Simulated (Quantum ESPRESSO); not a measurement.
## Strain and the band edges of BAs

Wanted: volume and shear deformation potentials of BAs, with elastic constants from the same runs.

Main program and level: Quantum ESPRESSO 7.5; DFT LDA, scalar-relativistic, plane waves, PseudoDojo norm-conserving pseudopotentials.

Experimental background.

“Optical properties of cubic boron arsenide” (2019, arxiv:1911.04914) reports for BAs, zinc blende, by spectroscopic ellipsometry (CVT-grown opaque bulk crystals, 300 K): band gap (direct gap from square of absorption coefficient, average of two …) about 4.12 eV [Extrapolated from square of absorption coefficient from ellipsometry; average of two …].

### 1. Starting point

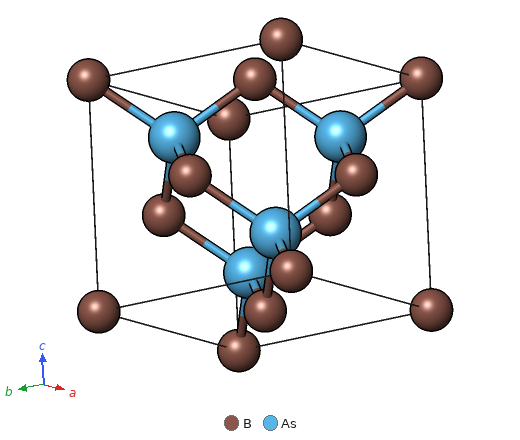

The starting structure, seen from a free direction (boron brown, arsenic blue). This picture shows the conventional cell, with its axes. Bonds to atoms that aren't drawn are left out. Some periodic images of atoms are drawn too.

### 2. Ground state

The self-consistent density of the unstrained cell, on which its band runs build.

scf.in reads:

```
 &control
    calculation='scf',
    prefix='x',
    outdir='./tmp',
    pseudo_dir='./pseudo',
    tprnfor=.true.,
    tstress=.true.,
 /
 &system
    ibrav=0,
    nat=2,
    ntyp=2,
    ecutwfc=80.0,
    occupations='fixed',
    nbnd=11,
 /
 &electrons
    conv_thr=1.0d-12,
    mixing_beta=0.7,
    electron_maxstep=100,
 /
ATOMIC_SPECIES
 B      10.8100  B.upf
 As     74.9216  As.upf
CELL_PARAMETERS angstrom
     0.000000000    2.388500000    2.388500000
     2.388500000    0.000000000    2.388500000
     2.388500000    2.388500000    0.000000000
ATOMIC_POSITIONS crystal
 B      0.000000000   0.000000000   0.000000000
 As     0.750000000   0.750000000   0.750000000
K_POINTS automatic
 10 10 10 0 0 0
```

On the command line:

```bash
$ OMP_NUM_THREADS=1 mpirun -n 8 pw.x -nk 8 -in scf.in > scf.out
```

What it wrote:

```text
Program PWSCF v.7.5

     This program is part of the open-source Quantum ESPRESSO suite
     for quantum simulation of materials; please cite
         "P. Giannozzi et al., J. Phys.:Condens. Matter 21 395502 (2009);
         "P. Giannozzi et al., J. Phys.:Condens. Matter 29 465901 (2017);
         "P. Giannozzi et al., J. Chem. Phys. 152 154105 (2020);
     in publications or presentations arising from this work. More details at

     Message from routine setup:
[...]
Total force =     0.000000     Total SCF correction =     0.000000

     Computing stress (Cartesian axis) and pressure

          total   stress  (Ry/bohr**3)                   (kbar)     P=      -41.77
  -0.00028392   0.00000000   0.00000000          -41.77        0.00        0.00
   0.00000000  -0.00028392   0.00000000            0.00      -41.77        0.00
   0.00000000   0.00000000  -0.00028392            0.00        0.00      -41.77

     Writing all to output data dir ./tmp/x.save/ :
     XML data file, charge density, pseudopotentials, collected wavefunctions

   JOB DONE.
[key lines of the parts left out:]
!    total energy              =    -217.87013251 Ry
convergence has been achieved in  11 iterations
```

Elapsed: 4.4 s, on 8 MPI ranks of Arm Neoverse V1, shared host; peak memory 0.08 GiB.

This step gave:

- free energy: -2964.2742 eV
- energy per atom: -1482.1371 eV
- volume per atom: 13.63 Å³
- pressure: -4.177 GPa
- gap on the ground-state mesh: 1.140 eV

At this level the gap is 1.14 eV on the k-mesh of the self-consistent run, which can miss the band edges.

### 3. Curvature at the band edges

The curvature is taken from levels at small steps around each extremum, in 13 directions and at two step lengths.

bands.in reads:

```
 &control
  verbosity = 'high'
    calculation='bands',
    prefix='x',
    outdir='./tmp',
    pseudo_dir='./pseudo',
 /
 &system
  nbnd = 17
    ibrav=0,
    nat=2,
    ntyp=2,
    ecutwfc=80.0,
    occupations='fixed',
 /
 &electrons
  diago_full_acc = .true.
  diago_thr_init = 1.0d-9
    conv_thr=1.0d-12,
    mixing_beta=0.7,
    electron_maxstep=100,
 /
ATOMIC_SPECIES
 B      10.8100  B.upf
 As     74.9216  As.upf
CELL_PARAMETERS angstrom
     0.000000000    2.388500000    2.388500000
     2.388500000    0.000000000    2.388500000
     2.388500000    2.388500000    0.000000000
ATOMIC_POSITIONS crystal
 B      0.000000000   0.000000000   0.000000000
 As     0.750000000   0.750000000   0.750000000
K_POINTS crystal
 106
   0.000000000  0.400200968  0.400200968 1
   0.000000000  0.415406631  0.415406631 1
   0.015205663  0.400200968  0.415406631 1
   0.015205663  0.415406631  0.400200968 1
   0.010752028  0.410952995  0.421705023 1
  -0.010752028  0.410952995  0.400200968 1
   0.010752028  0.421705023  0.410952995 1
  -0.010752028  0.400200968  0.410952995 1
      [... 98 more points cut here ...]
```

On the command line:

```bash
$ OMP_NUM_THREADS=1 mpirun -n 8 pw.x -nk 8 -in bands.in > bands.out
```

What it wrote:

```text
[banner, memory and clock lines left out]
Program PWSCF v.7.5

     Atomic positions and unit cell read from directory:
     ./tmp/x.save/

     Message from routine setup:
     using ibrav=0 with symmetry is DISCOURAGED, use correct ibrav instead

     G-vector sticks info

     bravais-lattice index     =            0
     lattice parameter (alat)  =       6.3832  a.u.
     unit-cell volume          =     183.9087 (a.u.)^3
     number of atoms/cell      =            2
     number of atomic types    =            2
     number of electrons       =        18.00
[...]
k = 0.5875-0.0000 0.0000 (  2229 PWs)   bands (ev):

   -24.9038 -24.8845 -24.8845 -24.8829 -24.8719  -0.9137   3.5329   7.1535
[...]
29.9192

          k = 0.5660 0.0215 0.0000 (  2227 PWs)   bands (ev):

[...]
30.1637

          k = 0.5660-0.0000 0.0215 (  2227 PWs)   bands (ev):

[...]
30.1637

     [... levels at further points cut ...]
          k = 0.0093-0.0093-0.0093 (  2229 PWs)   bands (ev):

   -24.8991 -24.8991 -24.8991 -24.8774 -24.8774  -4.3293  11.0277  11.0538
    11.0538  14.3324  14.3324  14.3335  15.7266  20.4517  24.2604  24.2604
    25.4213

     XML data file, pseudopotentials, collected wavefunctions
```

Wall time 7.4 s (8 MPI ranks); peak memory 0.09 GiB.

This step gave:

* gap: 1.140 eV
* least direct gap at the extrema: 3.265 eV

Principal masses from central differences at 0.008 and 0.03 1/Å; none where several bands meet, where no mass tensor could be fitted or where the gap at the point is too small for a parabola; 0.04 and 0.08 1/Å away from Γ, extrapolated to zero step, since the plane-wave count jumps with k. Band extrema:

```tsv
band	point	k1	k2	k3	valleys in the zone	degeneracy	E - E_VBM (eV)	direct gap there (eV)	m1 (m_e)	m2 (m_e)	m3 (m_e)	DOS mass of one valley (m_e)	conductivity mass (m_e)	non-parabolicity (1/eV)
conduction	Γ-X 0.80	0	0.4002	0.4002	6	1	1.14	4.984	0.214	0.214	1.12	0.372	0.293	-
valence	Γ	0	0	0	1	3	0	3.265	-	-	-	-	-	-
```

The refined gap is 1.140 eV, within a few meV of the value on the ground-state mesh. The valence top is threefold here, which spin–orbit coupling would split.

### 4. Ground state of the strained cell: uniform, +1 %

Uniform scaling of the cell gives the volume potentials and the stiffness against it.

The cell differs from the one that the last finished run ended in (a 3.378 → 3.412 Å, b 3.378 → 3.412 Å, c 3.378 → 3.412 Å).

scf.in: that of step 2 with these lines changed.

```diff
@@ -17,3 +17,3 @@
  &electrons
-    conv_thr=1.0d-12,
+    conv_thr=1.0d-10,
     mixing_beta=0.7,
@@ -25,5 +25,5 @@
 CELL_PARAMETERS angstrom
-     0.000000000    2.388500000    2.388500000
-     2.388500000    0.000000000    2.388500000
-     2.388500000    2.388500000    0.000000000
+     0.000000000    2.412385000    2.412385000
+     2.412385000    0.000000000    2.412385000
+     2.412385000    2.412385000    0.000000000
 ATOMIC_POSITIONS crystal
@@ -32,2 +32,2 @@
 K_POINTS automatic
- 10 10 10 0 0 0
+ 8 8 8 0 0 0
```

On the command line:

```bash
$ OMP_NUM_THREADS=1 mpirun -n 8 pw.x -nk 8 -in scf.in > scf.out
```

What it wrote:

```text
[banner, memory and clock lines left out]
Program PWSCF v.7.5

     Message from routine setup:
     using ibrav=0 with symmetry is DISCOURAGED, use correct ibrav instead

     G-vector sticks info

     bravais-lattice index     =            0
     lattice parameter (alat)  =       6.4470  a.u.
     unit-cell volume          =     189.4813 (a.u.)^3
     number of atoms/cell      =            2
     number of atomic types    =            2
     number of electrons       =        18.00
[...]
atom    2 type  2   force =    -0.00000000   -0.00000000    0.00000000

     Total force =     0.000000     Total SCF correction =     0.000000

     Computing stress (Cartesian axis) and pressure

          total   stress  (Ry/bohr**3)                   (kbar)     P=      -78.24
  -0.00053188   0.00000000   0.00000000          -78.24        0.00        0.00
   0.00000000  -0.00053188  -0.00000000            0.00      -78.24       -0.00
   0.00000000  -0.00000000  -0.00053188            0.00       -0.00      -78.24

     XML data file, charge density, pseudopotentials, collected wavefunctions
[key lines of the parts left out:]
!    total energy              =    -217.86777478 Ry
convergence has been achieved in   9 iterations
```

Wall time 2.9 s (8 MPI ranks); peak memory 0.22 GiB; 23 s of CPU time.

The run ends at a pressure of -7.82 GPa.

### 5. Strained cell: uniform, +1 %

The levels at the band extrema in this cell.

bands.in reads:

```
 &control
  verbosity = 'high'
    calculation='bands',
    prefix='x',
    outdir='./tmp',
    pseudo_dir='./pseudo',
 /
 &system
  nbnd = 17
    ibrav=0,
    nat=2,
    ntyp=2,
    ecutwfc=80.0,
    occupations='fixed',
 /
 &electrons
  diago_full_acc = .true.
  diago_thr_init = 1.0d-9
    conv_thr=1.0d-10,
    mixing_beta=0.7,
    electron_maxstep=100,
 /
ATOMIC_SPECIES
 B      10.8100  B.upf
 As     74.9216  As.upf
CELL_PARAMETERS angstrom
     0.000000000    2.412385000    2.412385000
     2.412385000    0.000000000    2.412385000
     2.412385000    2.412385000    0.000000000
ATOMIC_POSITIONS crystal
 B      0.000000000   0.000000000   0.000000000
 As     0.750000000   0.750000000   0.750000000
K_POINTS crystal
 4
   0.000000000  0.400200968  0.400200968 1
   0.400200968  0.000000000  0.400200968 1
   0.400200968  0.400200968  0.000000000 1
   0.000000000  0.000000000  0.000000000 1
```

On the command line:

```bash
$ OMP_NUM_THREADS=1 mpirun -n 8 pw.x -nk 8 -in bands.in > bands.out
```

What it wrote:

```text
[banner, memory and clock lines left out]
Program PWSCF v.7.5

     Atomic positions and unit cell read from directory:
     ./tmp/x.save/

     Message from routine setup:
     using ibrav=0 with symmetry is DISCOURAGED, use correct ibrav instead

     Message from routine divide_et_impera:
     suboptimal parallelization: some nodes have no k-points

     G-vector sticks info

     bravais-lattice index     =            0
     lattice parameter (alat)  =       6.4470  a.u.
     unit-cell volume          =     189.4813 (a.u.)^3
     number of atoms/cell      =            2
[...]
6.8593  11.7512  12.8148  20.6535  20.6535  22.4745  26.7568  27.5607
    29.4120

          k =-0.0000 0.5660 0.0000 (  2305 PWs)   bands (ev):

   -25.3317 -25.3150 -25.3150 -25.3132 -25.3037  -1.4256   3.4414   6.8593
[...]
29.4120

          k = 0.0000-0.0000 0.5660 (  2305 PWs)   bands (ev):

[...]
29.4120

          k = 0.0000 0.0000 0.0000 (  2277 PWs)   bands (ev):

   -25.3276 -25.3276 -25.3276 -25.3085 -25.3085  -4.5394  10.5867  10.5867
    10.5867  13.8127  13.8127  13.8127  14.8609  19.8176  23.7083  23.7083
    24.8366

     XML data file, pseudopotentials, collected wavefunctions
```

Elapsed: 1.2 s, on 8 MPI ranks; peak memory 0.22 GiB; 8.9 s of CPU time.

From the highest filled level of the list; bands 1 to 9 are filled. Levels at the listed points:

```tsv
k1	k2	k3	band 7 (eV)	band 8 (eV)	band 9 (eV)	band 10 (eV)	band 11 (eV)	band 12 (eV)
0	0.4002	0.4002	-7.145	-3.727	-3.727	1.164	2.228	10.07
0.4002	0	0.4002	-7.145	-3.727	-3.727	1.164	2.228	10.07
0.4002	0.4002	0	-7.145	-3.727	-3.727	1.164	2.228	10.07
0	0	0	0	0	0	3.226	3.226	3.226
```

### 6. Ground state of the strained cell: uniform, -1 %

The same strain reversed: the difference of the two runs gives the linear term.

The cell differs from the one that the last finished run ended in (a 3.412 → 3.344 Å, b 3.412 → 3.344 Å, c 3.412 → 3.344 Å).

scf.in: that of step 4 with these lines changed.

```diff
@@ -25,5 +25,5 @@
 CELL_PARAMETERS angstrom
-     0.000000000    2.412385000    2.412385000
-     2.412385000    0.000000000    2.412385000
-     2.412385000    2.412385000    0.000000000
+     0.000000000    2.364615000    2.364615000
+     2.364615000    0.000000000    2.364615000
+     2.364615000    2.364615000    0.000000000
 ATOMIC_POSITIONS crystal
```

On the command line:

```bash
$ OMP_NUM_THREADS=1 mpirun -n 8 pw.x -nk 8 -in scf.in > scf.out
```

What it wrote:

```text
[banner, memory and clock lines left out]
Program PWSCF v.7.5

     Message from routine setup:
     using ibrav=0 with symmetry is DISCOURAGED, use correct ibrav instead

     G-vector sticks info

     bravais-lattice index     =            0
     lattice parameter (alat)  =       6.3194  a.u.
     unit-cell volume          =     178.4465 (a.u.)^3
     number of atoms/cell      =            2
     number of atomic types    =            2
     number of electrons       =        18.00
[...]
atom    2 type  2   force =     0.00000000    0.00000000   -0.00000000

     Total force =     0.000000     Total SCF correction =     0.000000

     Computing stress (Cartesian axis) and pressure

          total   stress  (Ry/bohr**3)                   (kbar)     P=        0.09
   0.00000063   0.00000000   0.00000000            0.09        0.00        0.00
   0.00000000   0.00000063   0.00000000            0.00        0.09        0.00
   0.00000000   0.00000000   0.00000063            0.00        0.00        0.09

     XML data file, charge density, pseudopotentials, collected wavefunctions
[key lines of the parts left out:]
!    total energy              =    -217.87067307 Ry
convergence has been achieved in   9 iterations
```

Run time: 2.6 s. Hardware: 8 MPI ranks; peak memory 0.22 GiB; 20 s of CPU time.

The run ends at a pressure of 0.01 GPa.

### 7. Strained cell: uniform, -1 %

bands.in: that of step 5 with these lines changed.

```diff
@@ -26,5 +26,5 @@
 CELL_PARAMETERS angstrom
-     0.000000000    2.412385000    2.412385000
-     2.412385000    0.000000000    2.412385000
-     2.412385000    2.412385000    0.000000000
+     0.000000000    2.364615000    2.364615000
+     2.364615000    0.000000000    2.364615000
+     2.364615000    2.364615000    0.000000000
 ATOMIC_POSITIONS crystal
```

On the command line:

```bash
$ OMP_NUM_THREADS=1 mpirun -n 8 pw.x -nk 8 -in bands.in > bands.out
```

What it wrote:

```text
[banner, memory and clock lines left out]
Program PWSCF v.7.5

     Atomic positions and unit cell read from directory:
     ./tmp/x.save/

     Message from routine setup:
     using ibrav=0 with symmetry is DISCOURAGED, use correct ibrav instead

     Message from routine divide_et_impera:
     suboptimal parallelization: some nodes have no k-points

     G-vector sticks info

     bravais-lattice index     =            0
     lattice parameter (alat)  =       6.3194  a.u.
     unit-cell volume          =     178.4465 (a.u.)^3
     number of atoms/cell      =            2
[...]
7.5889  12.6664  13.7457  22.1225  22.1225  23.9955  28.6099  28.9482
    31.0122

          k =-0.0000 0.5660 0.0000 (  2148 PWs)   bands (ev):

   -24.4604 -24.4392 -24.4392 -24.4367 -24.4245  -0.7915   4.1900   7.5889
[...]
31.0122

          k = 0.0000-0.0000 0.5660 (  2148 PWs)   bands (ev):

[...]
31.0122

          k = 0.0000 0.0000 0.0000 (  2109 PWs)   bands (ev):

   -24.4552 -24.4552 -24.4552 -24.4305 -24.4305  -4.1160  11.5526  11.5526
    11.5526  14.8566  14.8566  14.8566  16.5907  21.0864  24.9444  24.9444
    26.0531

     XML data file, pseudopotentials, collected wavefunctions
```

Elapsed: 1.2 s, on 8 MPI ranks; peak memory 0.22 GiB.

From the highest filled level of the list; bands 1 to 9 are filled. Levels at the listed points:

```tsv
k1	k2	k3	band 7 (eV)	band 8 (eV)	band 9 (eV)	band 10 (eV)	band 11 (eV)	band 12 (eV)
0	0.4002	0.4002	-7.362	-3.964	-3.964	1.114	2.193	10.57
0.4002	0	0.4002	-7.362	-3.964	-3.964	1.114	2.193	10.57
0.4002	0.4002	0	-7.362	-3.964	-3.964	1.114	2.193	10.57
0	0	0	0	0	0	3.304	3.304	3.304
```

### 8. Ground state of the strained cell: along z, +1 %

A stretch along z lowers the symmetry: it can split degenerate edges and shift valleys on the z axis against those on x and y.

The cell differs from the one that the last finished run ended in (a 3.344 → 3.395 Å, b 3.344 → 3.395 Å, c 3.344 → 3.378 Å, γ 60.0 → 59.7°).

scf.in: that of step 6 with these lines changed.

```diff
@@ -25,5 +25,5 @@
 CELL_PARAMETERS angstrom
-     0.000000000    2.364615000    2.364615000
-     2.364615000    0.000000000    2.364615000
-     2.364615000    2.364615000    0.000000000
+     0.000000000    2.388500000    2.412385000
+     2.388500000    0.000000000    2.412385000
+     2.388500000    2.388500000    0.000000000
 ATOMIC_POSITIONS crystal
```

On the command line:

```bash
$ OMP_NUM_THREADS=1 mpirun -n 8 pw.x -nk 8 -in scf.in > scf.out
```

What it wrote:

```text
[banner, memory and clock lines left out]
Program PWSCF v.7.5

     Message from routine setup:
     using ibrav=0 with symmetry is DISCOURAGED, use correct ibrav instead

     G-vector sticks info

     bravais-lattice index     =            0
     lattice parameter (alat)  =       6.4152  a.u.
     unit-cell volume          =     185.7478 (a.u.)^3
     number of atoms/cell      =            2
     number of atomic types    =            2
     number of electrons       =        18.00
[...]
atom    2 type  2   force =    -0.00000000    0.00000000    0.00000000

     Total force =     0.000000     Total SCF correction =     0.000000

     Computing stress (Cartesian axis) and pressure

          total   stress  (Ry/bohr**3)                   (kbar)     P=      -54.47
  -0.00032293  -0.00000000  -0.00000000          -47.51       -0.00       -0.00
   0.00000000  -0.00032293  -0.00000000            0.00      -47.51       -0.00
  -0.00000000  -0.00000000  -0.00046495           -0.00       -0.00      -68.40

     XML data file, charge density, pseudopotentials, collected wavefunctions
[key lines of the parts left out:]
!    total energy              =    -217.86931367 Ry
convergence has been achieved in   9 iterations
```

The job ended after 4.8 s (8 MPI ranks; peak memory 0.22 GiB; 38 s of CPU time).

The run ends at a pressure of -5.45 GPa.

### 9. Strained cell: along z, +1 %

bands.in: that of step 7 with these lines changed.

```diff
@@ -26,5 +26,5 @@
 CELL_PARAMETERS angstrom
-     0.000000000    2.364615000    2.364615000
-     2.364615000    0.000000000    2.364615000
-     2.364615000    2.364615000    0.000000000
+     0.000000000    2.388500000    2.412385000
+     2.388500000    0.000000000    2.412385000
+     2.388500000    2.388500000    0.000000000
 ATOMIC_POSITIONS crystal
```

On the command line:

```bash
$ OMP_NUM_THREADS=1 mpirun -n 8 pw.x -nk 8 -in bands.in > bands.out
```

What it wrote:

```text
[banner, memory and clock lines left out]
Program PWSCF v.7.5

     Atomic positions and unit cell read from directory:
     ./tmp/x.save/

     Message from routine setup:
     using ibrav=0 with symmetry is DISCOURAGED, use correct ibrav instead

     Message from routine divide_et_impera:
     suboptimal parallelization: some nodes have no k-points

     G-vector sticks info

     bravais-lattice index     =            0
     lattice parameter (alat)  =       6.4152  a.u.
     unit-cell volume          =     185.7478 (a.u.)^3
     number of atoms/cell      =            2
[...]
7.0770  12.0072  13.0909  21.0241  21.2411  22.9979  27.3572  27.9893
    29.7954

          k = 0.0000 0.5688 0.0000 (  2247 PWs)   bands (ev):

   -25.0466 -25.0288 -25.0284 -25.0266 -25.0162  -1.1980   3.7162   7.0580
[...]
29.7954

          k =-0.0000 0.0000 0.5632 (  2245 PWs)   bands (ev):

[...]
29.9517

          k = 0.0000 0.0000 0.0000 (  2229 PWs)   bands (ev):

   -25.0427 -25.0420 -25.0420 -25.0216 -25.0214  -4.4013  10.8369  10.9337
    10.9337  14.1322  14.1322  14.1958  15.4244  20.2312  23.9645  24.2527
    25.0221

     XML data file, pseudopotentials, collected wavefunctions
```

The job ended after 1.2 s (8 MPI ranks; peak memory 0.22 GiB).

From the highest filled level of the list; bands 1 to 9 are filled. Levels at the listed points:

```tsv
k1	k2	k3	band 7 (eV)	band 8 (eV)	band 9 (eV)	band 10 (eV)	band 11 (eV)	band 12 (eV)
0	0.4002	0.4002	-7.218	-3.876	-3.857	1.073	2.157	10.09
0.4002	0	0.4002	-7.218	-3.876	-3.857	1.073	2.157	10.09
0.4002	0.4002	0	-7.311	-3.777	-3.777	1.202	2.244	10.2
0	0	0	-0.0968	0	0	3.199	3.199	3.262
```

(Part 1 of 2 ends here.)

[Launcher and loader lines and one remark on files are left out of these logs.]

[Logs are printed without paths, hosts, clocks, repeated set-up lines and the standing remarks that a program may print on its own settings, such as how far it seeks lower states.]

[Hosts, paths, dates, database ids (printed as entryN), source tags and the programs' standing remarks are cut or masked in the printed files.]
